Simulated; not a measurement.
# Ga₂AsP: geometry relaxation (part 1 of 2)

- system: Ga₂AsP (12 atoms in the cell)
- method: DFT PBEsol, scalar-relativistic, plane waves, PAW, no spin polarisation

The structure derives from a Materials Project entry. It belongs to a series of runs on one base structure; here: biaxial strain in the a-b plane, c and atoms relaxed: -1.5 %. Figures and captions count atoms from 1; the log counts them from 0 in places.

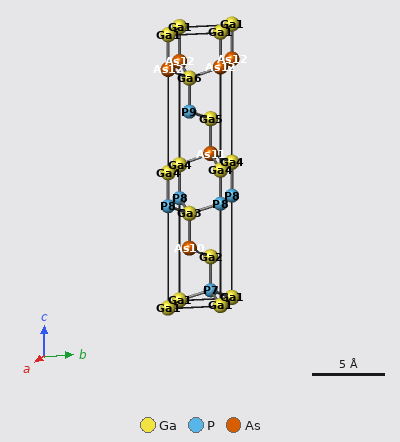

*The input geometry (ball-and-stick view of the cell of the calculation, seen slightly off an axis; atoms are numbered from 1 in the order of the input). An atom can appear more than once, as a periodic image.*

The input
```yaml
crystal:
  lattice:
    - [3.8633272222, 0.0, 0.0]
    - [-1.9316636111, 3.3457395175, 0.0]
    - [0.0, 0.0, 19.3989160326]
  atoms:
    - { symbol: Ga, position: [0.0, 0.0, 0.0024966172] }
    - { symbol: Ga, position: [0.3333333333, 0.6666666667, 0.1640880278] }
    - { symbol: Ga, position: [0.6666666667, 0.3333333333, 0.3358299506] }
    - { symbol: Ga, position: [0.0, 0.0, 0.4974213611] }
    - { symbol: Ga, position: [0.3333333333, 0.6666666667, 0.6691632839] }
    - { symbol: Ga, position: [0.6666666667, 0.3333333333, 0.8307546945] }
    - { symbol: P, position: [0.3333333333, 0.6666666667, 0.0415557184] }
    - { symbol: P, position: [0.0, 0.0, 0.3748890517] }
    - { symbol: P, position: [0.6666666667, 0.3333333333, 0.7082223851] }
    - { symbol: As, position: [0.6666666667, 0.3333333333, 0.2085263133] }
    - { symbol: As, position: [0.3333333333, 0.6666666667, 0.5418596466] }
    - { symbol: As, position: [0.0, 0.0, 0.8751929799] }
basis:
  ecutwfc: 420
kpoints:
  mp_grid: { grid: [12, 12, 2] }
hamiltonian:
  xc: pbesol
scf:
  occupations: { method: gaussian, width: 0.02 }
output:
  forces: true
  stress: true
  eigenvalues: true
relax:
  adjacent_minimum: "off"
  f_tol: 0.008
  max_steps: 40
  cell: { stress_tol: 0.015, fix: [a, b, gamma] }
```

Launch command:
```bash
dft run input.yaml --threads 1 --pin off --max-ram 2560MiB --backend cpu --events-out ev --progress --plain --runs-dir out
```

Output
```
Engine: dft, aarch64-unknown-linux-gnu
Pseudopotentials: kind: paw
Pseudopotential: Ga, paw, valence charge 13, recommended cutoff 420 eV (normal), Ga.paw
Pseudopotential: P, paw, valence charge 5, recommended cutoff 420 eV (normal), P.paw
Pseudopotential: As, paw, valence charge 15, recommended cutoff 420 eV (normal), As.paw
Functional definition: PBEsol
  exchange = pbesol_x
  correlation = pbesol_c
Crystal: 12 atoms, lattice volume = 250.744 Å³
Basis set: ecut = 420 eV, 4913 PW (Γ), exchange–correlation on 54×54×270 points (8 copies of the dense FFT grid, shifted against one another)
Bands: 83, of which v1, the nominal top of the filled ones, is band 69 counted from 1 (68 counted from 0)
Symmetry: 18 space group operations
Space group: R3m (ITA 160), of the structure as read, at distance tolerance 6.3e-5 Å
k-points: 38 of 288 (time reversal used)
Non-local potential: Ga, projectors of the file, l = 0: 2, l = 1: 2, l = 2: 3, l = 3: 1
Non-local potential: P, projectors of the file, l = 0: 2, l = 1: 2, l = 2: 2
Non-local potential: As, projectors of the file, l = 0: 2, l = 1: 2, l = 2: 3, l = 3: 1
PAW form: soft (Blöchl's): semilocal exchange-correlation on the pseudo side does not see the compensation charge
PAW frozen core: Ga, regenerated for the run's functional, and the local potential with it (the file was generated under x = pbe(κ = 0.804, μ = 0.2195149727645171), c = pbe(β = 0.06672455060314922))
PAW frozen core: P, regenerated for the run's functional, and the local potential with it (the file was generated under x = pbe(κ = 0.804, μ = 0.2195149727645171), c = pbe(β = 0.06672455060314922))
PAW frozen core: As, regenerated for the run's functional, and the local potential with it (the file was generated under x = pbe(κ = 0.804, μ = 0.2195149727645171), c = pbe(β = 0.06672455060314922))
PAW one-centre angular grid: Ga, 590 points (default); XC on 64 Gauss nodes
PAW one-centre angular grid: P, 110 points (default); XC on 64 Gauss nodes
PAW one-centre angular grid: As, 590 points (default); XC on 64 Gauss nodes
Initial density: superposition of atomic densities (neutral atoms: chi_scale 0, normalization atom), corrected by the library's trained network
Initial wavefunctions: pseudopotential atomic-orbital guess
Functional: x = pbesol(κ = 0.804, μ = 0.12345679012345678), c = pbesol(β = 0.046)
SCF iter   1: F=—  HF=-39122.588644 eV  |F-HF|=—  |Δ(HF+E_count)|=         —  Δρ=4.06e-3  dr2=7.19e-2  ethr=1.77e-3  ⟨swp⟩=6.9  Hψ=12517  notcnv=0  defer=10
preconditioner: auto → Resta (q_TF=auto, 2.470 Å⁻¹)  ε∞=4.0  [insulator: Δε(μ)=1.034 eV  Ē_g=14.147 eV  σ=0.020 eV  W_gap=1.00  n_scr=68 (ndim 8)  ℏωp=24.4 eV  f_vac=0.038  D(μ)=0.00/eV (n_scr^D=0)  ε∞_Penn≈4.0]
SCF iter   2: F=—  HF=-39122.558042 eV  |F-HF|=—  |Δ(HF+E_count)|=   3.06e-2  Δρ=2.06e-3  dr2=1.51e-2  ethr=5.21e-5  ⟨swp⟩=2.9  Hψ=4749  notcnv=0  defer=279
SCF iter   3: F=—  HF=-39122.555710 eV  |F-HF|=—  |Δ(HF+E_count)|=   2.33e-3  Δρ=7.51e-4  dr2=1.54e-3  ethr=1.09e-5  ⟨swp⟩=2.0  Hψ=5182  notcnv=0  defer=279
SCF iter   4: F=—  HF=-39122.555220 eV  |F-HF|=—  |Δ(HF+E_count)|=   4.90e-4  Δρ=3.23e-4  dr2=4.48e-4  ethr=1.11e-6  ⟨swp⟩=2.0  Hψ=5072  notcnv=0  defer=279
SCF iter   5: F=—  HF=-39122.555298 eV  |F-HF|=—  |Δ(HF+E_count)|=   7.76e-5  Δρ=1.18e-4  dr2=5.18e-5  ethr=3.24e-7  ⟨swp⟩=2.0  Hψ=4927  notcnv=0  defer=279
SCF iter   6: F=—  HF=-39122.555405 eV  |F-HF|=—  |Δ(HF+E_count)|=   1.07e-4  Δρ=2.44e-5  dr2=1.85e-6  ethr=3.75e-8  ⟨swp⟩=3.0  Hψ=5932  notcnv=0  defer=279
SCF iter   7: F=—  HF=-39122.555407 eV  |F-HF|=—  |Δ(HF+E_count)|=   1.50e-6  Δρ=9.60e-6  dr2=1.82e-7  ethr=1.34e-9  ⟨swp⟩=2.5  Hψ=5628  notcnv=0  defer=279
SCF iter   8: F=-39122.555407 eV  HF=-39122.555407 eV  |F-HF|=1.73e-8  |Δ(HF+E_count)|=   2.01e-7  Δρ=2.42e-6  dr2=9.28e-9  ethr=7.25e-11  ⟨swp⟩=10.8  Hψ=15470  notcnv=0
SCF 1 converged in 8 iterations: F = -39122.555407 eV  dr2 = 9.28e-9
  greatest PAW one-centre occupation: 0.999 electrons in one spin orbital (limit 2), on the As atom at site 11 (counted from 0), in its partial waves of l = 2
relax step   1: F+E_penalty+E_count = -39122.55540680 eV  Δ(F+E_penalty+E_count) = +0.000e0 eV  max|allowed force component| = 2.377e-1 eV/Å  Δτ_max = 0.0000 Å  P = +1.789 GPa  Ω = 250.744 Å³  fix = [a, b, gamma]  reactions: a +3.166, b +3.166 GPa  (8 SCF iters, dr2 threshold 1.00e-7 eV, accepted)
Crystal: 12 atoms, lattice volume = 250.559 Å³
Initial density: handed on by an earlier stage of this run
Initial wavefunctions: those handed on with the density
iter 1 solved again at ethr=4.70e-7 eV; its pass at ethr=3.10e-3 eV (dr2=6.49e-4 eV) is discarded
SCF iter   1: F=—  HF=-39122.568534 eV  |F-HF|=—  |Δ(HF+E_count)|=         —  Δρ=7.86e-4  dr2=6.77e-4  ethr=4.70e-7  ⟨swp⟩=3.4  Hψ=13324  notcnv=0
preconditioner: auto → Resta (q_TF=auto, 2.470 Å⁻¹)  ε∞=4.0  [insulator: Δε(μ)=1.015 eV  Ē_g=14.164 eV  σ=0.020 eV  W_gap=1.00  n_scr=68 (ndim 8)  ℏωp=24.4 eV  f_vac=0.026  D(μ)=0.00/eV (n_scr^D=0)  ε∞_Penn≈4.0]
SCF iter   2: F=—  HF=-39122.568443 eV  |F-HF|=—  |Δ(HF+E_count)|=   9.15e-5  Δρ=4.05e-4  dr2=1.99e-4  ethr=4.70e-7  ⟨swp⟩=1.0  Hψ=3155  notcnv=0
SCF iter   3: F=—  HF=-39122.568421 eV  |F-HF|=—  |Δ(HF+E_count)|=   2.20e-5  Δρ=4.09e-5  dr2=4.93e-6  ethr=1.44e-7  ⟨swp⟩=2.1  Hψ=5176  notcnv=0
SCF iter   4: F=—  HF=-39122.568422 eV  |F-HF|=—  |Δ(HF+E_count)|=   7.18e-7  Δρ=1.89e-5  dr2=7.91e-7  ethr=8.70e-10  ⟨swp⟩=7.9  Hψ=15038  notcnv=0
SCF iter   5: F=-39122.568421 eV  HF=-39122.568421 eV  |F-HF|=6.59e-8  |Δ(HF+E_count)|=   5.52e-7  Δρ=6.70e-6  dr2=1.07e-7  ethr=5.73e-10  ⟨swp⟩=5.6  Hψ=12788  notcnv=0
SCF 2 converged in 5 iterations: F = -39122.568421 eV  dr2 = 1.07e-7
relax step   2: F+E_penalty+E_count = -39122.56842099 eV  Δ(F+E_penalty+E_count) = -1.301e-2 eV  max|allowed force component| = 9.810e-2 eV/Å  Δτ_max = 0.0103 Å  P = +1.790 GPa  Ω = 250.559 Å³  energy of the carried Pulay correction = +4.281e-5 eV  fix = [a, b, gamma]  reactions: a +2.899, b +2.899 GPa  (5 SCF iters, dr2 threshold 1.20e-6 eV, accepted)
Crystal: 12 atoms, lattice volume = 250.167 Å³
iter 1 solved again at ethr=2.45e-7 eV; its pass at ethr=3.10e-3 eV (dr2=3.38e-4 eV) is discarded
SCF iter   1: F=—  HF=-39122.570411 eV  |F-HF|=—  |Δ(HF+E_count)|=         —  Δρ=4.42e-4  dr2=4.05e-4  ethr=2.45e-7  ⟨swp⟩=3.2  Hψ=13803  notcnv=0
preconditioner: auto → Resta (q_TF=auto, 2.471 Å⁻¹)  ε∞=4.0  [insulator: Δε(μ)=0.997 eV  Ē_g=14.170 eV  σ=0.020 eV  W_gap=1.00  n_scr=68 (ndim 8)  ℏωp=24.4 eV  f_vac=0.025  D(μ)=0.00/eV (n_scr^D=0)  ε∞_Penn≈4.0]
SCF iter   2: F=—  HF=-39122.570348 eV  |F-HF|=—  |Δ(HF+E_count)|=   6.38e-5  Δρ=2.20e-4  dr2=8.05e-5  ethr=2.45e-7  ⟨swp⟩=2.0  Hψ=3628  notcnv=0
SCF iter   3: F=—  HF=-39122.570337 eV  |F-HF|=—  |Δ(HF+E_count)|=   1.08e-5  Δρ=4.10e-5  dr2=3.76e-6  ethr=5.83e-8  ⟨swp⟩=2.0  Hψ=4527  notcnv=0
SCF iter   4: F=—  HF=-39122.570337 eV  |F-HF|=—  |Δ(HF+E_count)|=   4.92e-7  Δρ=1.52e-5  dr2=5.81e-7  ethr=4.36e-10  ⟨swp⟩=7.8  Hψ=15220  notcnv=0
SCF iter   5: F=-39122.570337 eV  HF=-39122.570337 eV  |F-HF|=3.64e-10  |Δ(HF+E_count)|=   4.03e-7  Δρ=6.14e-6  dr2=9.11e-8  ethr=4.21e-10  ⟨swp⟩=5.5  Hψ=12894  notcnv=0
SCF 3 converged in 5 iterations: F = -39122.570337 eV  dr2 = 9.11e-8
relax step   3: F+E_penalty+E_count = -39122.57033698 eV  Δ(F+E_penalty+E_count) = -1.916e-3 eV  max|allowed force component| = 2.905e-2 eV/Å  Δτ_max = 0.0066 Å  P = +1.909 GPa  Ω = 250.167 Å³  energy of the carried Pulay correction = +1.336e-4 eV  fix = [a, b, gamma]  reactions: a +2.816, b +2.816 GPa  (5 SCF iters, dr2 threshold 6.02e-7 eV, accepted)
Crystal: 12 atoms, lattice volume = 250.271 Å³
iter 1 solved again at ethr=2.38e-8 eV; its pass at ethr=3.10e-3 eV (dr2=3.29e-5 eV) is discarded
SCF iter   1: F=—  HF=-39122.570451 eV  |F-HF|=—  |Δ(HF+E_count)|=         —  Δρ=1.11e-4  dr2=3.84e-5  ethr=2.38e-8  ⟨swp⟩=3.0  Hψ=12702  notcnv=0
preconditioner: auto → Resta (q_TF=auto, 2.471 Å⁻¹)  ε∞=4.0  [insulator: Δε(μ)=1.002 eV  Ē_g=14.168 eV  σ=0.020 eV  W_gap=1.00  n_scr=68 (ndim 8)  ℏωp=24.4 eV  f_vac=0.026  D(μ)=0.00/eV (n_scr^D=0)  ε∞_Penn≈4.0]
SCF iter   2: F=—  HF=-39122.570452 eV  |F-HF|=—  |Δ(HF+E_count)|=   1.69e-6  Δρ=5.24e-5  dr2=5.87e-6  ethr=2.38e-8  ⟨swp⟩=2.0  Hψ=3683  notcnv=0
SCF iter   3: F=—  HF=-39122.570451 eV  |F-HF|=—  |Δ(HF+E_count)|=   1.14e-6  Δρ=1.22e-5  dr2=2.90e-7  ethr=4.25e-9  ⟨swp⟩=2.3  Hψ=5074  notcnv=0
SCF iter   4: F=-39122.570451 eV  HF=-39122.570451 eV  |F-HF|=4.74e-8  |Δ(HF+E_count)|=   2.39e-8  Δρ=3.20e-6  dr2=2.96e-8  ethr=3.82e-11  ⟨swp⟩=7.6  Hψ=15107  notcnv=0
SCF 4 converged in 4 iterations: F = -39122.570451 eV  dr2 = 2.96e-8
relax step   4: F+E_penalty+E_count = -39122.57045127 eV  Δ(F+E_penalty+E_count) = -1.143e-4 eV  max|allowed force component| = 4.096e-3 eV/Å  Δτ_max = 0.0018 Å  P = +1.871 GPa  Ω = 250.271 Å³  energy of the carried Pulay correction = +1.096e-4 eV  fix = [a, b, gamma]  reactions: a +2.806, b +2.806 GPa  (4 SCF iters, dr2 threshold 5.27e-8 eV, accepted)
Initial wavefunctions: pseudopotential atomic-orbital guess (no wavefunctions were taken with the density)
iter 1 solved again at ethr=4.95e-7 eV; its pass at ethr=3.10e-3 eV (dr2=6.84e-4 eV) is discarded
SCF iter   1: F=—  HF=-39122.570287 eV  |F-HF|=—  |Δ(HF+E_count)|=         —  Δρ=5.61e-6  dr2=5.10e-8  ethr=4.95e-7  ⟨swp⟩=3.4  Hψ=20027  notcnv=0
eigensolver tolerance schedule: the retry pair's looser diagonalisation over-reported the residual by 13407.99 of it (diagonalisation noise at an unbounded share of the residual, at the tolerance the schedule requests for it); recorded, not acted on — ethr = c·dr2/N_el stays at c = 1.0e-1
preconditioner: auto → Resta (q_TF=auto, 2.471 Å⁻¹)  ε∞=4.0  [insulator: Δε(μ)=1.001 eV  Ē_g=14.168 eV  σ=0.020 eV  W_gap=1.00  n_scr=68 (ndim 8)  ℏωp=24.4 eV  f_vac=0.026  D(μ)=0.00/eV (n_scr^D=0)  ε∞_Penn≈4.0]
SCF iter   2: F=—  HF=-39122.570348 eV  |F-HF|=—  |Δ(HF+E_count)|=   6.02e-5  Δρ=2.00e-6  dr2=9.52e-9  ethr=3.70e-11  ⟨swp⟩=3.9  Hψ=8069  notcnv=0
SCF iter   3: F=—  HF=-39122.570348 eV  |F-HF|=—  |Δ(HF+E_count)|=  4.58e-10  Δρ=1.37e-6  dr2=5.05e-9  ethr=6.90e-12  ⟨swp⟩=2.0  Hψ=4848  notcnv=0
SCF iter   4: F=—  HF=-39122.570348 eV  |F-HF|=—  |Δ(HF+E_count)|=  9.90e-10  Δρ=5.35e-7  dr2=1.07e-9  ethr=3.66e-12  ⟨swp⟩=2.2  Hψ=5214  notcnv=0
SCF iter   5: F=—  HF=-39122.570348 eV  |F-HF|=—  |Δ(HF+E_count)|=  4.58e-10  Δρ=1.35e-7  dr2=4.24e-11  ethr=1.00e-12  ⟨swp⟩=2.0  Hψ=4092  notcnv=0
SCF iter   6: F=-39122.570348 eV  HF=-39122.570348 eV  |F-HF|=2.18e-11  |Δ(HF+E_count)|=  5.09e-11  Δρ=6.63e-8  dr2=6.36e-12  ethr=1.00e-12  ⟨swp⟩=7.0  Hψ=15740  notcnv=0
SCF 5 converged in 6 iterations: F = -39122.570348 eV  dr2 = 6.36e-12
relax step   5: F+E_penalty+E_count = -39122.57034760 eV  Δ(F+E_penalty+E_count) = +1.037e-4 eV  max|allowed force component| = 4.078e-3 eV/Å  Δτ_max = 0.0000 Å  P = +1.870 GPa  Ω = 250.271 Å³  fix = [a, b, gamma]  reactions: a +2.806, b +2.806 GPa  stress off target by 4.72e-4 GPa on what of the cell is left free  SCF on the basis re-selected at this cell (its energy is not comparable with the rows above)  (6 SCF iters)
```

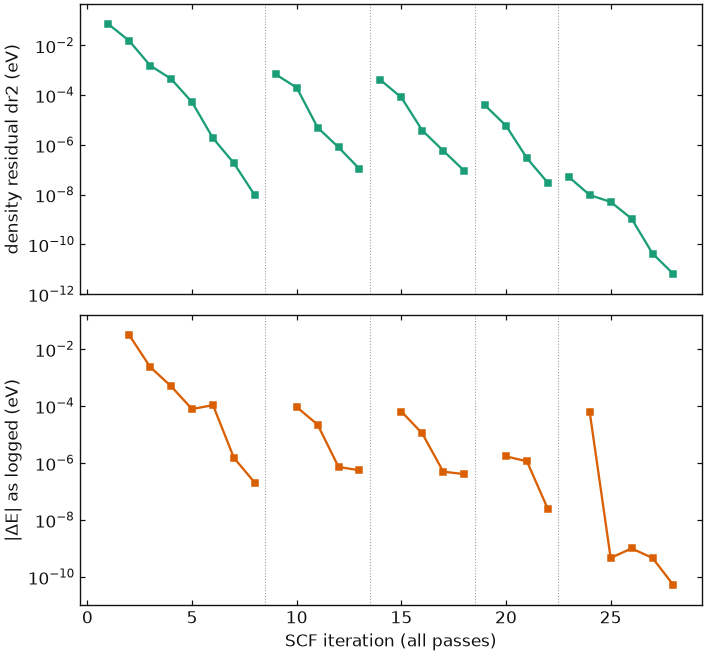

*Convergence of the self-consistent field: density residual dr2 and size of the energy change against the SCF iteration. The dotted lines part the SCF passes of the relaxation: geometry steps, rejected trials and re-solves on a re-selected basis.*

The 5 passes take 4 to 8 iterations each, 28 in all.

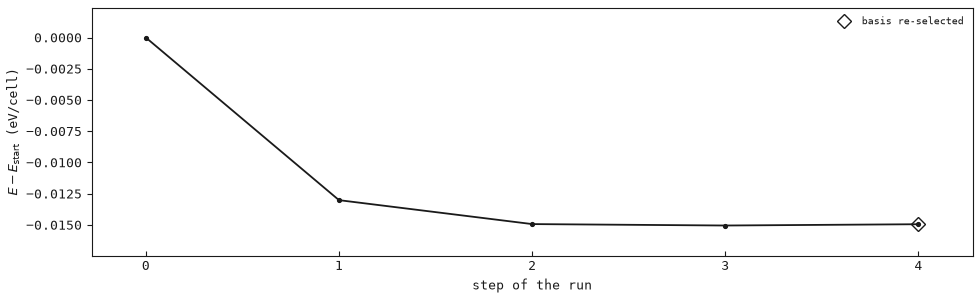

*Progress of the relaxation, step by step (the first geometry is step 0 here and step 1 in the log).*

The largest moves relative to the cell, 0.012 Å, are those of As10, As11 and As12. Largest moves by element: As 0.012 Å, Ga 0.011 Å, P 0.009 Å. After 3 geometry steps the energy has fallen by 15.0 meV per cell of the calculation. Largest force component: 0.24 eV/Å at the start, 0.0041 eV/Å at the end. The pressure goes from 1.79 to 1.87 GPa. A last SCF at the same geometry on a re-selected plane-wave basis shifts the energy by +0.1 meV per cell of the calculation. (Atoms are counted from 1 in the order of the input.)

```
basis re-selected at this cell: Δ(F+E_penalty+E_count) = +1.037e-4 eV, ΔP = -0.000 GPa vs the last step (what re-selecting the basis moved, of the pressure what is left beyond the Pulay correction that the steps carried, after the strain that the cell walked since its last selection, with what the two solves' SCF thresholds leave and, on support functions, any second-order correction that the steps lacked; it is no measure of the basis error at this ecutwfc). This SCF's stress stands 4.72e-4 GPa from its target on what of the cell is left free (relax.cell.stress_tol is 1.50e-2 GPa) and its largest allowed force component is 4.08e-3 eV/Å (relax.f_tol is 8.00e-3 eV/Å): within both
SCF converged after 6 iterations
Free energy (F): -39122.570348 eV
Harris-Foulkes:  -39122.570348 eV  (|F-HF|=2.18e-11)
Internal energy: -39122.570348 eV  (E = F + TS)
E sigma→0 (E₀):  -39122.570348 eV
Fermi energy:    8.570542 eV
```

The PBEsol cell relaxation behind this (12 atoms in its input) needed 8.1 min of wall time on one thread of Arm Neoverse V1, with a peak memory of 0.91 GiB. The host was shared, and the program was a development build.
